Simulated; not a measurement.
# What other settings do to the phonons of SrLiH3 (Pm-3m)

Aim: a phonon run on SrLiH3 (Pm-3m) at the usual settings, then tests of other inputs against it.

Program: an electronic-structure code. Level of theory: DFT PBEsol, scalar-relativistic, plane waves, PAW. Results are calculated unless marked as measured.

## 1. Set-up

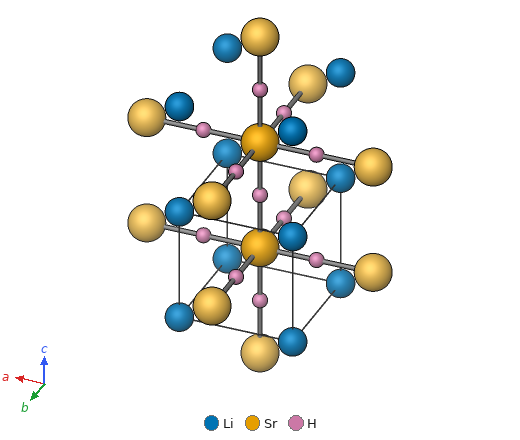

Start, viewed from a free direction; lithium blue, strontium orange, hydrogen pink. 1×1×2 cells are drawn. Some periodic images of atoms are drawn too.

## 2. Linear response at the zone centre

The cell comes from relaxations at this level that are not shown. The zone centre comes first: it holds the modes that light can see, as far as symmetry allows. The response to a homogeneous field gives the Born charges and the dielectric tensor, and its change with displacement the Raman tensors.

input.yaml

```yaml
crystal:
  lattice:
    - [4.592489, 0.0, 0.0]
    - [0.0, 4.592489, 0.0]
    - [0.0, 0.0, 4.592489]
  atoms:
    - { symbol: Li, position: [0.0, 0.0, 0.0] }
    - { symbol: Sr, position: [0.5, 0.5, 0.5] }
    - { symbol: H, position: [0.0, 0.5, 0.5] }
    - { symbol: H, position: [0.5, 0.0, 0.5] }
    - { symbol: H, position: [0.5, 0.5, 0.0] }
kpoints:
  mp_grid: { grid: [6, 6, 6] }
hamiltonian:
  xc: pbesol
scf:
  occupations: { method: fixed }
output:
  eigenvalues: true
phonons:
  method: dfpt
  dielectric: true
  rigid_motions: translations
  raman: true
```

Run with:

```console
> dft run input.yaml --threads 4 --pin off --max-ram 7168MiB --backend cpu --events-out ev --progress --plain --runs-dir out
```

Numbers of over 12 decimals in the logs are rounded to 6 here.

Output:

```text
Engine: dft, x86_64-unknown-linux-gnu
Pseudopotentials: kind: paw
Pseudopotential: Li, paw, valence charge 3, recommended cutoff 420 eV (normal), Li.paw
Pseudopotential: Sr, paw, valence charge 10, recommended cutoff 420 eV (normal), Sr.paw
Pseudopotential: H, paw, valence charge 1, recommended cutoff 420 eV (normal), H.paw
Functional definition: PBEsol
  exchange = pbesol_x
  correlation = pbesol_c
Crystal: 5 atoms, lattice volume = 96.860 Å³
Basis set: ecut = 420 eV, 1863 PW (Γ), exchange–correlation on 64×64×64 points (8 copies of the dense FFT grid, shifted against one another)
Bands: 13, of which v1, the nominal top of the filled ones, is band 8 counted from 1 (7 counted from 0)
Symmetry: 48 space group operations
k-points: 80 of 216 (irreducible under 2 space group operations, time reversal used)
Non-local potential: Li, projectors of the file, l = 0: 3, l = 1: 2, l = 2: 1
Non-local potential: Sr, projectors of the file, l = 0: 3, l = 1: 2, l = 2: 2
Non-local potential: H, projectors of the file, l = 0: 2, l = 1: 1
PAW form: soft (Blöchl's): semilocal exchange-correlation on the pseudo side does not see the compensation charge
PAW frozen core: Sr, regenerated for the run's functional, and the local potential with it (the file was generated under x = pbe(κ = 0.804, μ = 0.219515), c = pbe(β = 0.066725))
PAW one-centre angular grid: Li, 110 points (default); XC on 64 Gauss nodes
PAW one-centre angular grid: Sr, 110 points (default); XC on 64 Gauss nodes
PAW one-centre angular grid: H, 110 points (default); XC on 64 Gauss nodes
Initial density: superposition of atomic densities (neutral atoms: chi_scale 0, normalization atom), corrected by the library's trained network
Initial wavefunctions: pseudopotential atomic-orbital guess
Functional: x = pbesol(κ = 0.804, μ = 0.123457), c = pbesol(β = 0.046)
SCF iter   1: F=—  HF=-3742.325669 eV  |F-HF|=—  |Δ(HF+E_count)|=         —  Δρ=6.22e-3  dr2=3.63e-2  ethr=1.77e-3  ⟨swp⟩=5.4  Hψ=6034  notcnv=0  defer=143
preconditioner: auto → Resta (q_TF=auto, 2.021 Å⁻¹)  ε∞=3.6  [insulator: Δε(μ)=1.554 eV  Ē_g=5.751 eV  n_scr=18 (ndim 8)  ℏωp=9.2 eV  f_vac=0.000  ε∞_Penn≈3.6]
SCF iter   2: F=—  HF=-3742.317499 eV  |F-HF|=—  |Δ(HF+E_count)|=   8.17e-3  Δρ=2.45e-3  dr2=6.57e-3  ethr=2.27e-4  ⟨swp⟩=1.5  Hψ=1741  notcnv=0  defer=176
SCF iter   3: F=—  HF=-3742.316036 eV  |F-HF|=—  |Δ(HF+E_count)|=   1.46e-3  Δρ=2.48e-4  dr2=1.19e-4  ethr=4.11e-5  ⟨swp⟩=2.0  Hψ=1376  notcnv=0  defer=216
SCF iter   4: F=—  HF=-3742.316088 eV  |F-HF|=—  |Δ(HF+E_count)|=   5.19e-5  Δρ=6.59e-5  dr2=3.19e-6  ethr=7.41e-7  ⟨swp⟩=2.9  Hψ=1602  notcnv=0  defer=216
SCF iter   5: F=—  HF=-3742.316090 eV  |F-HF|=—  |Δ(HF+E_count)|=   1.85e-6  Δρ=1.39e-5  dr2=1.77e-7  ethr=1.99e-8  ⟨swp⟩=2.3  Hψ=1449  notcnv=0  defer=143
SCF iter   6: F=—  HF=-3742.316090 eV  |F-HF|=—  |Δ(HF+E_count)|=   2.67e-8  Δρ=2.70e-6  dr2=1.05e-8  ethr=1.11e-9  ⟨swp⟩=2.7  Hψ=1582  notcnv=0  defer=132
SCF iter   7: F=—  HF=-3742.316090 eV  |F-HF|=—  |Δ(HF+E_count)|=   2.69e-9  Δρ=6.18e-7  dr2=4.28e-10  ethr=6.59e-11  ⟨swp⟩=2.2  Hψ=1591  notcnv=0  defer=132
SCF iter   8: F=-3742.316090 eV  HF=-3742.316090 eV  |F-HF|=2.27e-12  |Δ(HF+E_count)|=  2.56e-10  Δρ=1.24e-7  dr2=1.19e-11  ethr=1.00e-12  ⟨swp⟩=13.8  Hψ=8184  notcnv=0
SCF 1 converged in 8 iterations: F = -3742.316090 eV  dr2 = 1.19e-11
  greatest PAW one-centre occupation: 0.999 electrons in one spin orbital (limit 2), on the Li atom at site 0 (counted from 0), in its partial waves of l = 0
DFPT response loops at Γ: preconditioner auto → none (the input reference at scf.mixing.eps_inf says where Resta's filter doesn't serve); β = 0.50; Broyden in place of MSR1
── the response to a field inside a basis, on 8×8×8 k-points: an SCF that follows is theirs, and a resumed run solves both again ──
Bands: 9, of which v1, the nominal top of the filled ones, is band 8 counted from 1 (7 counted from 0)
k-points: 20
Initial density: handed on by an earlier stage of this run
Initial wavefunctions: pseudopotential atomic-orbital guess (no wavefunctions were taken with the density)
Eigensolver: Dense (20 Hₖ)
SCF iter   1: F=—  HF=-3742.315445 eV  |F-HF|=—  |Δ(HF+E_count)|=         —  Δρ=1.65e-4  dr2=5.39e-6  ethr=1.00e-1
preconditioner: auto → Resta (q_TF=auto, 2.021 Å⁻¹)  ε∞=6.7  [insulator: Δε(μ)=1.816 eV  Ē_g=3.862 eV  n_scr=18 (ndim 8)  ℏωp=9.2 eV  f_vac=0.000  ε∞_Penn≈6.7]
SCF iter   2: F=—  HF=-3742.315449 eV  |F-HF|=—  |Δ(HF+E_count)|=   3.80e-6  Δρ=8.53e-5  dr2=1.46e-6  ethr=3.37e-8
SCF iter   3: F=—  HF=-3742.315451 eV  |F-HF|=—  |Δ(HF+E_count)|=   1.71e-6  Δρ=6.26e-6  dr2=4.45e-8  ethr=9.10e-9
SCF iter   4: F=—  HF=-3742.315451 eV  |F-HF|=—  |Δ(HF+E_count)|=   1.08e-8  Δρ=1.05e-6  dr2=2.92e-9  ethr=2.78e-10
SCF iter   5: F=—  HF=-3742.315451 eV  |F-HF|=—  |Δ(HF+E_count)|=  1.12e-10  Δρ=2.57e-7  dr2=1.33e-10  ethr=1.82e-11
SCF iter   6: F=-3742.315451 eV  HF=-3742.315451 eV  |F-HF|=3.18e-12  |Δ(HF+E_count)|=  9.55e-12  Δρ=5.94e-8  dr2=3.41e-12  ethr=1.00e-12
SCF 1 converged in 6 iterations: F = -3742.315451 eV  dr2 = 3.41e-12
DFPT response loops at Γ: mixed as the last ones told, above
DFPT response loops at Γ: mixed as the last ones told, above
SCF converged after 8 iterations
Free energy (F): -3742.316090 eV
Harris-Foulkes:  -3742.316090 eV  (|F-HF|=2.27e-12)
Internal energy: -3742.316090 eV  (E = F + TS)
E sigma→0 (E₀):  -3742.316090 eV
Fermi energy:    0.728934 eV
--- Per-component energies (eV) ---
  E_band       = -243.608416
  E_kinetic    = 305.123300
  E_local      = -1029.271188  (includes V_loc(G=0)·N_el)
  E_nonlocal   = 174.396515
  E_hartree    = 284.475551
  E_xc         = -207.231189
  E_vxc        = -207.706132  (∫ρ·V_xc dr)
  E_paw        = -2665.373115  (= ΣΔE_a)
  E_vpaw       = -55.098696  (= ΣTr[D̂ρ^β])
  E_aug_tail   = -0.003344  (compensation charges beyond the density's cutoff)
  E_ewald      = -604.566967
  E_core_change = 0.134347  (= ΣΔE_core)
  E_smearing   = -0.000000  (= −TS)
  E_closure    = 0.000000  (closes the sum)
  Σ components = -3742.316090   (vs F -3742.316090, Δ=0.00e0)
--- Band table (eV; the first three rows and the last of 80) ---
  k-point 0: bands = [... 4 lower, -14.1344, -2.5208, -0.2760, -0.2760, 5.8719, 5.8719, 5.8719, 6.0188, ... 1 higher]
  k-point 1: bands = [... 4 lower, -14.1330, -2.3349, -0.2409, -0.2081, 4.9764, 5.6973, 5.6973, 6.7627, ... 1 higher]
  k-point 2: bands = [... 4 lower, -14.1302, -1.9098, -0.1685, -0.1486, 4.5404, 5.3997, 5.3997, 6.9868, ... 1 higher]
  k-point 79: bands = [... 4 lower, -14.2440, 0.7289, 0.7289, 0.7289, 2.9947, 2.9947, 2.9947, 5.1763, ... 1 higher]
--- Phonons (Γ-DFPT): 4 representative perturbations + reference, on 80 of 216 k-points (Σ response iterations 12) ---
  k mesh reduced under 2 symmetry operations, with k and −k counted as one. Each operation leaves every solved perturbation unchanged. A smaller set is not considered because the run solves the response to a homogeneous field
  ASR residual: 7.817e-5 → 0.000e0 eV/Å²; symmetrization residual: 3.658e-7 eV/Å²
  ASR residual per site (eV/Å²): 4.69e-6 7.82e-5 2.67e-5 2.67e-5 2.67e-5
  Γ frequencies (cm⁻¹): -421.08 -421.08 -421.08 -418.92 -418.92 -418.92 0.00 0.00 0.00 241.57 241.57 241.57 1287.02 1287.02 1287.02
  ε∞ (high-frequency dielectric tensor):
        3.840646     0.000000     0.000000
        0.000000     3.840646     0.000000
        0.000000     0.000000     3.840646
  softest optical mode at Γ: -421.08 cm⁻¹; the repairs (sum rule, projections) moved no ω² at Γ by more than (2.95 cm⁻¹)²
  Born effective charges Z* (e; rows j = field, columns β = displacement):
    site 0:
         1.42477   -0.00000   -0.00000
        -0.00000    1.42477    0.00000
         0.00000    0.00000    1.42477
    site 1:
         1.59544    0.00000    0.00000
         0.00000    1.59544    0.00000
        -0.00000    0.00000    1.59544
    site 2:
        -0.98612   -0.00000   -0.00000
        -0.00000   -1.01704    0.00000
         0.00000    0.00000   -1.01704
    site 3:
        -1.01704   -0.00000   -0.00000
        -0.00000   -0.98612    0.00000
         0.00000    0.00000   -1.01704
    site 4:
        -1.01704   -0.00000   -0.00000
        -0.00000   -1.01704    0.00000
         0.00000    0.00000   -0.98612
  Z* charge neutrality: 5.356e-4 e pre-enforcement
  solved inside a basis spanned on kpoints, on 8×8×8 k-points transformed towards the longest dipole: ε∞ is read to err by 9.3e-3, Z* by 1.1e-2 e (field_mesh: kpoints solves on kpoints); Z* is corrected for what the basis lacks
  Raman tensors (in the event stream and the table raman_tensors.tsv): an entry may err by 5.8e-3 Å², one of the second-order susceptibility by 2.4e-19 pm/V (basis, points and sum rule); their sum over the sites missed zero by 7.680e-20 Å² ahead of its enforcement
  optical modes at Γ without the LO–TO term, one row a degenerate level:
      ω (cm⁻¹)  modes    IR ((D/Å)²/amu)  static Raman (Å⁴/amu)  depolarisation
       -421.08      3             0.0000                 0.0000               —
       -418.92      3           156.7198                 0.0000               —
        241.57      3            12.2219                 0.0000               —
       1287.02      3            62.1310                 0.0000               —
  optical modes at Γ + LO–TO along q̂ = [1.0000, 0.0000, 0.0000]:
      ω (cm⁻¹)  modes    IR ((D/Å)²/amu)  static Raman (Å⁴/amu)  depolarisation
       -421.08      3             0.0000                 0.0000               —
       -418.92      2           104.4799                 0.0000               —
        114.41      1             8.7806                 0.0000               —
        241.57      2             8.1479                 0.0000               —
        411.29      1            38.9518                 0.0000               —
       1287.02      2            41.4207                 0.0000               —
       1341.14      1            29.2918                 0.0000               —
  optical modes at Γ + LO–TO along q̂ = [0.0000, 1.0000, 0.0000]:
      ω (cm⁻¹)  modes    IR ((D/Å)²/amu)  static Raman (Å⁴/amu)  depolarisation
       -421.08      3             0.0000                 0.0000               —
       -418.92      2           104.4799                 0.0000               —
        114.41      1             8.7806                 0.0000               —
        241.57      2             8.1479                 0.0000               —
        411.29      1            38.9518                 0.0000               —
       1287.02      2            41.4207                 0.0000               —
       1341.14      1            29.2918                 0.0000               —
  optical modes at Γ + LO–TO along q̂ = [0.0000, 0.0000, 1.0000]:
      ω (cm⁻¹)  modes    IR ((D/Å)²/amu)  static Raman (Å⁴/amu)  depolarisation
       -421.08      3             0.0000                 0.0000               —
       -418.92      2           104.4799                 0.0000               —
        114.41      1             8.7806                 0.0000               —
        241.57      2             8.1479                 0.0000               —
        411.29      1            38.9518                 0.0000               —
       1287.02      2            41.4207                 0.0000               —
       1341.14      1            29.2918                 0.0000               —
```

The job ended after 37 s (4 threads of AMD EPYC 9R45, shared host; peak memory 0.9 GiB).

Numbers from this step:

| Quantity | Value |
| --- | --- |
| gap on the k-mesh | 1.664 eV |
| volume per atom | 19.37 Å³ |
| sum-rule residual before enforcement | 7.82e-5 eV/Å² |
| miss of the charge sum rule | 5.36e-4 e |
| estimated error of the dielectric tensor | 0.009341 |
| estimated error of the Born charges | 0.01071 e |
| point group | m-3m |
| highest optical mode at the zone centre (no LO-TO term) | 1287 cm⁻¹ |
| lowest optical zone-centre mode | -421.1 cm⁻¹ |
| mean high-frequency dielectric constant | 3.841 |
| largest Born charge (third of the trace) | 1.595 e |
| top of the zone-centre spectrum with the field | 1341 cm⁻¹ |

Without the LO-TO term. Patterns of degenerate modes are one choice out of their space. The modes at Γ (shares of kinetic energy by element, %) (negative means imaginary):

```csv
mode,frequency (cm⁻¹),symmetry,Li %,Sr %,H %
1,-421.1,T2u,0,0,100
2,-421.1,T2u,0,0,100
3,-421.1,T2u,0,0,100
4,-418.9,T1u,32,0,67
5,-418.9,T1u,32,0,67
6,-418.9,T1u,32,0,67
7,0.0,acoustic,7,90,3
8,0.0,acoustic,7,90,3
9,0.0,acoustic,7,90,3
10,241.6,T1u,60,9,30
11,241.6,T1u,60,9,30
12,241.6,T1u,60,9,30
13,1287.0,T1u,0,1,99
14,1287.0,T1u,0,1,99
15,1287.0,T1u,0,1,99
```

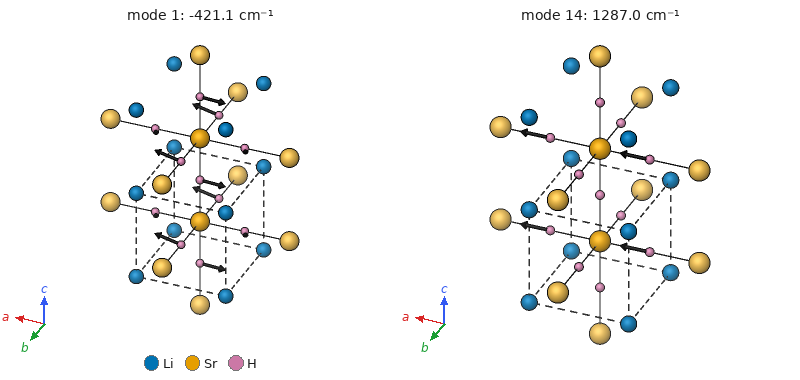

Displacement patterns of modes 1 and 14 at Γ; arrows are exaggerated. 1×1×2 cells are drawn. Some periodic images of atoms are drawn too.

Before it was imposed, the acoustic sum rule was missed by 7.8e-5 eV/Å² and the charge sum rule by 5.4e-4 e. Small misses are needed for a sound result but don't prove that mesh and cutoff are converged. The lowest optical mode is imaginary, 421.1i cm⁻¹, so the energy falls along it.

## 3. The dispersion

Stability and thermal properties need the whole zone. Linear response on a 2×2×2 q mesh gives force constants as far as a supercell of that size would, and the tensors from the zone-centre run are typed in so that the long-range dipole term is interpolated apart.

input.yaml, the sections that differ from step 2:

```yaml
phonons:
  method: dfpt
  qmesh: [2, 2, 2]
  temperatures: { t_max: 1000, t_step: 50 }
  qpath:
    path:
      - [[0.0, 0.0, 0.0], [0.0, 0.5, 0.0], [0.5, 0.5, 0.0], [0.0, 0.0, 0.0], [0.5, 0.5, 0.5], [0.0, 0.5, 0.0]]
      - [[0.5, 0.5, 0.5], [0.5, 0.5, 0.0]]
    npoints: 10
  non_analytic_term:
    high_frequency_dielectric_tensor: [[3.8406, 0.0, 0.0], [0.0, 3.8406, 0.0], [0.0, 0.0, 3.8406]]
    born_effective_charges:
      - { species: Li, tensor: [[1.4248, 0.0, 0.0], [0.0, 1.4248, 0.0], [0.0, 0.0, 1.4248]] }
      - { species: Sr, tensor: [[1.5954, 0.0, 0.0], [0.0, 1.5954, 0.0], [0.0, 0.0, 1.5954]] }
      - { species: H, tensor: [[-0.9861, 0.0, 0.0], [0.0, -1.017, 0.0], [0.0, 0.0, -1.017]] }
      - { species: H, tensor: [[-1.017, 0.0, 0.0], [0.0, -0.9861, 0.0], [0.0, 0.0, -1.017]] }
      - { species: H, tensor: [[-1.017, 0.0, 0.0], [0.0, -1.017, 0.0], [0.0, 0.0, -0.9861]] }
    source: "zone-centre run at this cell"
# crystal, kpoints, hamiltonian, scf, output: as in step 2
```

Output:

```text
[...]
Crystal: 5 atoms, lattice volume = 96.860 Å³
Basis set: ecut = 420 eV, 1863 PW (Γ), exchange–correlation on 64×64×64 points (8 copies of the dense FFT grid, shifted against one another)
Bands: 13, of which v1, the nominal top of the filled ones, is band 8 counted from 1 (7 counted from 0)
Symmetry: 48 space group operations
k-points: 20 of 216
[...]
SCF iter   1: F=—  HF=-3742.325666 eV  |F-HF|=—  |Δ(HF+E_count)|=         —  Δρ=6.22e-3  dr2=3.63e-2  ethr=1.77e-3  ⟨swp⟩=5.3  Hψ=1500  notcnv=0  defer=35
[...]
SCF iter   9: F=-3742.316090 eV  HF=-3742.316090 eV  |F-HF|=2.27e-12  |Δ(HF+E_count)|=  4.09e-12  Δρ=1.48e-8  dr2=2.30e-13  ethr=1.00e-12  ⟨swp⟩=12.8  Hψ=1859  notcnv=0
SCF 1 converged in 9 iterations: F = -3742.316090 eV  dr2 = 2.30e-13
[...]
NSCF: frozen V_eff on 20 k-points
[...]
DFPT response loops at q = (0, 0, 0) (fractional): preconditioner auto → none (the input reference at scf.mixing.eps_inf says where Resta's filter doesn't serve); β = 0.50; Broyden in place of MSR1
[...]
SCF converged after 9 iterations
Free energy (F): -3742.316090 eV
[...]
Internal energy: -3742.316090 eV  (E = F + TS)
E sigma→0 (E₀):  -3742.316090 eV
Fermi energy:    0.728934 eV
[...]
--- Band table (eV; the first three rows and the last of 20) ---
  k-point 0: bands = [... 4 lower, -14.1345, -2.5208, -0.2760, -0.2760, 5.8719, 5.8719, 5.8719, 6.0188, ... 1 higher]
  k-point 1: bands = [... 4 lower, -14.1330, -2.3349, -0.2409, -0.2081, 4.9764, 5.6973, 5.6973, 6.7627, ... 1 higher]
  k-point 2: bands = [... 4 lower, -14.1302, -1.9098, -0.1685, -0.1486, 4.5404, 5.3997, 5.3997, 6.9868, ... 1 higher]
  k-point 19: bands = [... 4 lower, -14.2440, 0.7289, 0.7289, 0.7289, 2.9947, 2.9947, 2.9947, 5.1763, ... 1 higher]
--- Phonons (Γ-DFPT): 4 representative perturbations + reference (Σ response iterations 12) ---
  ASR residual: 3.960e-5 → 0.000e0 eV/Å²; symmetrization residual: 2.055e-7 eV/Å²
  ASR residual per site (eV/Å²): 9.90e-6 3.96e-5 3.34e-6 3.34e-6 3.34e-6
[...]
--- Phonons (arbitrary-q DFPT): 4 irreducible q on the 2×2×2 mesh ---
  q = [0.0000, 0.0000, 0.0000] (star 1, of the zone-centre solve; hermiticity 6.05e-8, symmetrization 5.50e-13): -421.08 -421.08 -421.08 -418.92 -418.92 -418.92 -0.00 -0.00 -0.00 241.57 241.57 241.57 1287.02 1287.02 1287.02
  q = [0.0000, 0.0000, -0.5000] (star 3, 9 solved perturbations in 504 linear systems a pass and spin channel, the states on 64 of 216 k-point pairs; hermiticity 1.19e-7, symmetrization 6.06e-8): -396.89 -396.89 -346.91 -346.91 -294.89 71.29 71.29 115.63 161.88 174.47 174.47 452.51 1286.28 1286.28 1362.50
[...]
sum rule: each row above includes the acoustic sum rule's correction from the zone centre's row sums; it moved no ω² by more than (0.95 cm⁻¹)²
  mesh force constants: q→R imaginary residual 6.74e-18; ASR residual 3.960e-5 → 0.000e0 eV/Å²; symmetrization residual 1.155e-14 eV/Å²
  interpolated dispersion: 63 rows × 15 modes
  density of states and harmonic sums: on the 14×14×14 q-mesh, interpolated from the force constants of a 2×2×2 supercell (with the dipole–dipole term of supplied tensors)
  largest difference from the sums on the solved wave vectors: F 7.02e-2 eV, S 1.08e-4 and C_V 3.63e-5 eV/K
  zero-point energy: 0.336933 eV/cell   skipped modes (ω ≤ 0): 669, of them read as no rigid motion or as one in doubt: 666 (5.569e0 modes/cell left out, lowest -559.58 cm⁻¹)   left out of the sums: 3.71e-1 of the cell's modes: C_V's classical limit lies that fraction below 3 k_B per atom; for a crystal, a wire or a layer, F and S can be off by more, and a phonons.interpolated_qmesh denser along its periods is the remedy for the sampling
```

It took 48 s on 4 threads; peak memory 0.61 GiB.

Numbers from this step:

```
sum-rule residual before enforcement                    : 3.96e-5 eV/Å²
lowest frequency on the path                            : -559.6 cm⁻¹
highest frequency on the path or at a solved wavevector : 1388 cm⁻¹
lowest mode on the q mesh (acoustic modes at Γ apart)   : -559.6 cm⁻¹
```

Frequencies (cm⁻¹) solved at each irreducible wavevector; negative means imaginary. Frequencies by wavevector, by row:

```csv
q in reciprocal lattice units,star,mode 1,mode 2,mode 3,mode 4,mode 13,mode 14,mode 15
0 0 0,1,-421.1,-421.1,-421.1,-418.9,1287,1287,1287
0 0 -0.5,3,-396.9,-396.9,-346.9,-346.9,1286,1286,1362
0 -0.5 -0.5,3,-553.3,-361.6,-361.6,-282.1,1286,1306,1376
-0.5 -0.5 -0.5,1,-559.6,-559.6,-559.6,-280.4,1305,1305,1388
```

Symmetry leaves 4 wavevectors to solve. The lowest mode among them, the acoustic zeros apart, lies at q = (-0.5, -0.5, -0.5) and is imaginary, 559.6i cm⁻¹, so the energy falls along it.

(Continued in part 2 of 3.)

[Logs are printed without paths, hosts, clocks, repeated set-up lines and the standing remarks that a program may print on its own settings, such as how far it seeks lower states.]

[Hosts, paths, dates, database ids (printed as entryN), source tags and the programs' standing remarks are cut or masked in the printed files.]
